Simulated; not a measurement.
# MgB2C2 (Pnnm): V_C-H, q = +3, part 2 of 2

Wanted: the geometry of V_C-H at charge +3 in MgB2C2 (Pnnm), and the states that it brings. We take a cell of 80 host atoms with 1 C taken out and 1 H put in.

Plane-wave PAW DFT, PBEsol; relaxation and single points of a defect supercell at fixed charge in a uniform background.

So far. Step 2 (Relaxation, PBEsol): Neighbours of the added atoms: H80: B52 1.35, B45 2.09, B71 2.23 Å.

**3. Single point**

Level of this step: plane-wave PAW DFT, PBEsol; single point of a charged defect supercell on the structure relaxed with PBEsol.

This run also reports how far each state near the gap is spread.

Contents of qp3.point/input.yaml:

```yaml
crystal:
  checkpoint: "../qp3.relax.run"
  host: checkpoint
total_charge: 3
basis:
  ecutwfc: 420
  xc_grid: 2
hamiltonian:
  xc: pbesol
kpoints:
  mp_grid: { grid: [1, 1, 1] }
scf:
  occupations: { method: fixed }
  max_iter: 80
output:
  forces: true
  eigenvalues: true
  charged_corrections:
    epsilon: [10.49, 6.47, 9.37]
    static_epsilon: [15.98, 10.31, 13.23]
    defect_position: [0.497092, 0.282568, 0.625]
  eigenstates: { localisation: true }
  populations: true
checkpoint:
  read: "../qp3.relax.run"
  write: "../qp3.point.run"
  compress: false
  write_wavefunctions: false
  write_every: 100000
```

On the command line:

```bash
dft run input.yaml --threads 4 --pin off --max-ram 6594MiB --backend cpu --events-out ev --progress --plain --runs-dir out
```

Numbers of over 12 decimals in the logs are rounded to 6 here.

What it wrote:

```text
[...]
crystal.checkpoint: the structure is that of <dir>, a `relax` run, at its step 11: its result, under pbesol at a charge of 3 e; 80 atoms read, 0 with a starting moment; crystal.structure_sha256 for this input is
[...]
Crystal: 80 atoms, lattice volume = 732.606 Å³
Basis set: ecut = 420 eV, 14317 PW (Γ), exchange–correlation on 120×120×150 points (8 copies of the dense FFT grid, shifted against one another)
Bands: 269, of which v1, the nominal top of the filled ones, is band 189 counted from 1 (188 counted from 0)
Symmetry: 1 space group operations
[...]
k-points: 1
[...]
SCF iter   1: F=—  HF=-43175.911669 eV  |F-HF|=—  |Δ(HF+E_count)|=         —  Δρ=1.59e-6  dr2=2.39e-8  ethr=2.00e-11  ⟨swp⟩=3.0  Hψ=635  notcnv=0
[...]
SCF iter   2: F=-43175.911669 eV  HF=-43175.911669 eV  |F-HF|=2.06e-9  |Δ(HF+E_count)|=   1.86e-9  Δρ=9.40e-7  dr2=7.20e-9  ethr=6.31e-12  ⟨swp⟩=3.0  Hψ=508  notcnv=0
SCF 1 converged in 2 iterations: F = -43175.911669 eV  dr2 = 7.20e-9
[...]
SCF converged after 2 iterations
Free energy (F): -43175.911669 eV
[...]
Internal energy: -43175.911669 eV  (E = F + TS)
E sigma→0 (E₀):  -43175.911669 eV
Fermi energy:    7.731866 eV
[...]
--- Forces (eV/Å), atoms counted from 1 ---
  atom   1  Mg    -0.00090051     0.00161563     0.00003708
  atom   2  Mg     0.00093190     0.00252950     0.00018508
  [... 39 atoms left out ...]
  atom  42  Mg     0.00233368     0.00129562     0.00026793
  [... 1 atom left out ...]
  atom  44  Mg     0.00022588     0.00086436    -0.00155457
  atom  45  B     -0.00174293    -0.00013936    -0.00050425
  [... 6 atoms left out ...]
  atom  52  B     -0.00579292     0.00979989     0.00044969
  [... 3 atoms left out ...]
  atom  56  C      0.00091233     0.00105649     0.00396821
  atom  57  C      0.00378855     0.00011981    -0.00370310
  [... 5 atoms left out ...]
  atom  63  Mg     0.00197212    -0.00227353    -0.00050155
  [... 7 atoms left out ...]
  atom  71  B     -0.00298427    -0.00080055    -0.00347039
  [... 4 atoms left out ...]
  atom  76  C     -0.00179649    -0.00068894    -0.00281098
  [... 3 atoms left out ...]
  atom  80  H     -0.00196042    -0.00213420     0.00182474
  max |Σ_I F_I| component: 4.95e-5 eV/Å
[...]
F Makov-Payne    = n/a  (the rows are of the electrons' constant alone; dft place-levels tells what screens the charge)
[...]
--- Band table (eV) ---
[...]
--- Löwdin populations: 80 sites ---
  site symbol       q [e]
     0     Mg      8.3076
     1     Mg      8.3108
  [... 39 atoms left out ...]
    41     Mg      8.3318
  [... 1 atom left out ...]
    43     Mg      8.3157
    44      B      3.0830
  [... 6 atoms left out ...]
    51      B      3.1950
  [... 3 atoms left out ...]
    55      C      4.5597
    56      C      4.5742
  [... 5 atoms left out ...]
    62     Mg      8.3239
  [... 7 atoms left out ...]
    70      B      2.9866
  [... 4 atoms left out ...]
    75      C      4.5605
  [... 3 atoms left out ...]
    79      H      1.0271
  spilling = 0.004906 (of n_electrons = 378.000000)
```

Run time: 2.7 s. Hardware: 4 threads of Intel Xeon Platinum 8375C at 2.90GHz (Ice Lake), shared host; peak memory 0.93 GiB; 8.7 s of CPU time.

From eigenstates.tsv, first k-point; energies on the run's zero. The participation number counts the atoms that a state is spread over, of 80; bands count from 0.

| spin | band | energy (eV) | occupation | participation | largest share on | share |
| --- | --- | --- | --- | --- | --- | --- |
| both | 183 | 6.956 | 2.00 | 41.0 | C36 | 0.07 |
| both | 184 | 7.031 | 2.00 | 29.0 | C40 | 0.09 |
| both | 185 | 7.080 | 2.00 | 26.5 | C16 | 0.11 |
| both | 186 | 7.094 | 2.00 | 35.3 | C18 | 0.06 |
| both | 187 | 7.660 | 2.00 | 53.3 | C13 | 0.04 |
| both | 188 | 7.732 | 2.00 | 30.9 | C13 | 0.04 |
| both | 189 | 8.856 | 0.00 | 30.0 | B45 | 0.09 |
| both | 190 | 9.144 | 0.00 | 30.8 | B52 | 0.10 |
| both | 191 | 9.178 | 0.00 | 35.6 | B71 | 0.08 |
| both | 192 | 9.512 | 0.00 | 36.0 | B45 | 0.10 |
| both | 193 | 9.622 | 0.00 | 45.7 | B32 | 0.05 |

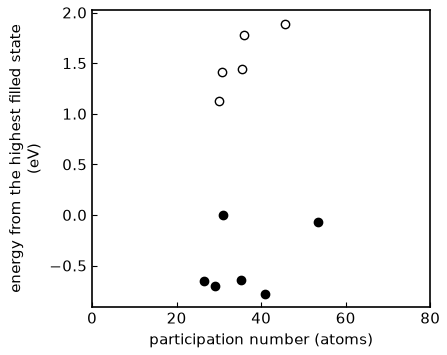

States next to the filling edge at the first k-point: energy against spread. Filled marks are occupied, open marks empty.

Under PBEsol at the zone centre alone, the highest filled state is spread over 31 of 80 atoms, and the lowest empty one, 1.12 eV above it, is spread over 30 of 80 atoms.

Valence electrons by atom (Löwdin), nearest atoms first, with the excess over far atoms of the same element, which can also hold differences between inequivalent host sites (the log counts sites from 0):

| atom | distance from the centre (Å) | electrons | excess |
| --- | --- | --- | --- |
| H80 | 0.41 | 1.027 | - |
| B52 | 1.75 | 3.195 | 0.086 |
| B45 | 1.85 | 3.083 | -0.026 |
| B71 | 2.00 | 2.987 | -0.122 |
| Mg44 | 2.37 | 8.316 | 0.005 |
| Mg63 | 2.38 | 8.324 | 0.013 |
| Mg42 | 2.49 | 8.332 | 0.021 |
| C76 | 2.70 | 4.560 | -0.049 |

From the caveats of place-levels on the PBEsol run of this state at the zone centre alone, each cut to its opening words:

- charge +3: how wide its charge is, is not read beside other atoms or cores, and a band state would take no correction
- charge +3: its only k-point is the zone centre, where a defect's energies can be off by tenths of an eV or more
- charge +3: the far atoms show a dipole or second moment of the defect's charge, for which the correction takes or leaves out 0.079 eV: further moments aren't read, and [...]
- charge +3: its displacements don't fall off away from the defect: farther atoms stand 0.033 Å off the host's places

**4. Summary of results**

| Property | Result |
| --- | --- |
| charge | +3 |
| total moment | none, the run has no spin polarisation |
| energy gained in the first finished relaxation of this state as set up | 8.26 eV, from the start as set up |
| largest displacement from the places given at the start | 0.41 Å |
| atoms nearest to the centre | H 0.41, B 1.75, B 1.85, B 2.00, Mg 2.37, Mg 2.38 Å |
| highest filled state at the first k-point | spread over 31 of 80 atoms |
| lowest empty state at the first k-point | 1.12 eV above it, spread over 30 of 80 atoms |

What this shows: At charge +3 the cell relaxes by 8.26 eV from its start (a figure that depends in part on that start) in its first finished relaxation; after the last one (PBEsol) atoms stand up to 0.41 Å from the places given at the start; at the first k-point the highest filled state is spread over 31 of 80 atoms and the lowest empty one lies 1.12 eV above it. place-levels (PBEsol) holds charge +3 at 0 μB (lowest) and 2 μB (0.24 eV over the lowest), and puts (+4/+3) at -0.07 eV (with band filling) (no change of the lowest state) and (+3/+2) at -0.15 eV (no change of the lowest state) above the valence top, with a gap of 1.29 eV. The energy fell by 8.259 eV from the randomly displaced start; against the sites as typed, B71 ends farthest off, by 0.41 Å, once the mean shift is taken out. Keep in mind: sampling at the zone centre alone can move energies of charged and open-shell states by tenths of an eV or more in cells of this size; the images are only 8.5 Å apart; PBEsol makes the gap too small and tends to spread out bound carriers.

[Logs are printed without paths, hosts, clocks, repeated set-up lines and the standing remarks that a program may print on its own settings, such as how far it seeks lower states.]

[Hosts, paths, dates, database ids (printed as entryN), source tags and the programs' standing remarks are cut or masked in the printed files.]

[A defect's name tells the site on which it was built; relaxed atoms can leave that site.]

[For some hosts the program warned that the k-mesh of the response run may be too coarse for force constants and the static dielectric constant; such warnings are not shown here.]
